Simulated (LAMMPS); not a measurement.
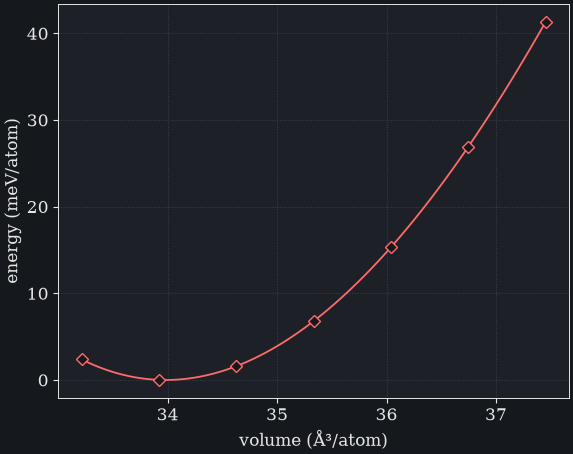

The plot gives the computed energy against volume.

Computed with LAMMPS 22 Jul 2025 update 4: interatomic potential or force field; energies at scaled volumes of the given cell, shape and fractions fixed unless a setting frees them, counted from the fit's minimum, third-order Birch-Murnaghan fit.

> For which of these solids was it computed?
A. CdTe, P6_3mc (No. 186)
B. N, P6_3/mmc (No. 194)
C. NaI, Fm-3m (No. 225)

A, CdTe: energy from 0.01 meV/atom to 41.36 meV/atom, V0 33.98 Å³/atom, B0 42.6 GPa. The others give: N, energy from 0.04 meV/atom to 29.67 meV/atom, V0 6.962 Å³/atom, B0 130 GPa; NaI, energy from 0.49 meV/atom to 26.54 meV/atom, V0 33.65 Å³/atom, B0 63 GPa.

For CdTe, limits of the calculation: shape and atomic fractions are frozen while scaling, which makes layered, chain and framework solids too stiff.

For N, limits of the calculation: cell outside the fitted systems; shape and atomic fractions are frozen while scaling, which makes layered, chain and framework solids too stiff.

For NaI, limits of the calculation: EIM bulk moduli several times too stiff.

Cost: 3 timed runs behind this took 0.1 to 0.18 s of wall time each, on one thread of various Arm Neoverse and Intel Xeon processors. Launch command: `lmp -in in.lammps -log none -nocite`. The hosts were shared with other jobs.
